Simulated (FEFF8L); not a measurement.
# CsFe₂As₂: extended fine structure at the Fe K edge at several temperatures

CsFe₂As₂ in the tetragonal space group I4/mmm, a = 3.672 Å and c = 16.013 Å. The EXAFS of the Fe atoms was computed with FEFF from the structure: scattering paths within 5 Å, amplitude factor 1. Left: the oscillations, weighted by k². Right: the size of their Fourier transform over k from 3 to 14.5 1/Å. The nearest neighbours are four As at 2.38 Å, four Fe at 2.60 Å, four Fe at 3.67 Å, eight As at 4.37 Å and four Cs at 4.40 Å.

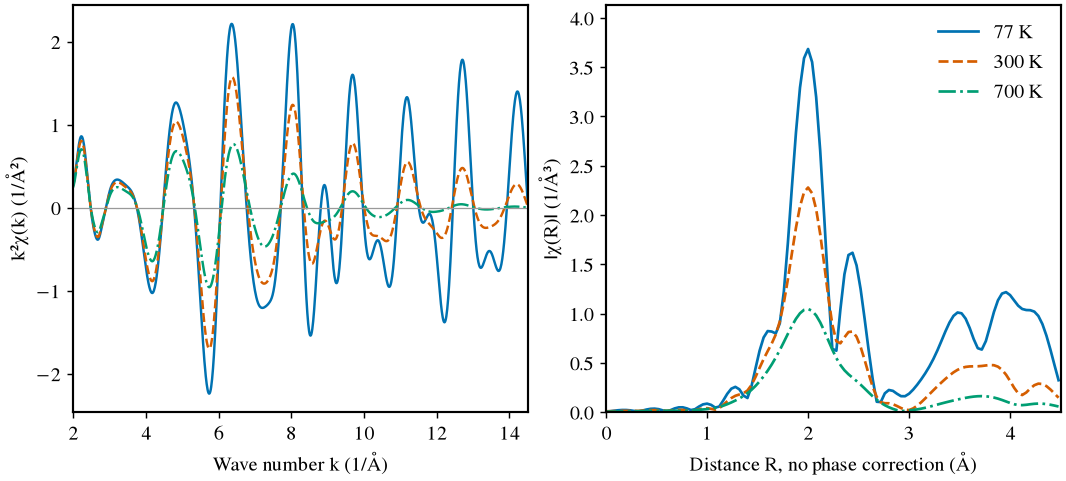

From 77 to 700 K the oscillations between 8 and 12 1/Å shrink to 16 % of their size, and the transform's peak at 2.00 Å, the highest at 77 K, to 28 %. The thermal motion of the atoms smears the distances, which damps the signal more the larger k is. Its size comes from a correlated Debye model with an assumed Debye temperature of 330 K, not from measured or computed vibrations. One Debye temperature serves for all pairs, so stiff bonds are damped too much and soft ones too little. One structure serves for all temperatures, so expansion and phase changes aren't included. The cell is a computed one, so distances may differ a little from measured ones.

Wall times of the underlying runs (FEFF8L, CsFe2As2, core hole full), all on 1 thread of Intel Xeon 6975P-C (Granite Rapids), shared host:

| run | runs | wall time |
| --- | --- | --- |
| EXAFS paths | 1 | 21 s |
| EXAFS from stored paths | 2 | 0.03 to 0.04 s each |

Each time is that of one step. Some steps read the files of earlier runs, which need not all be listed here.
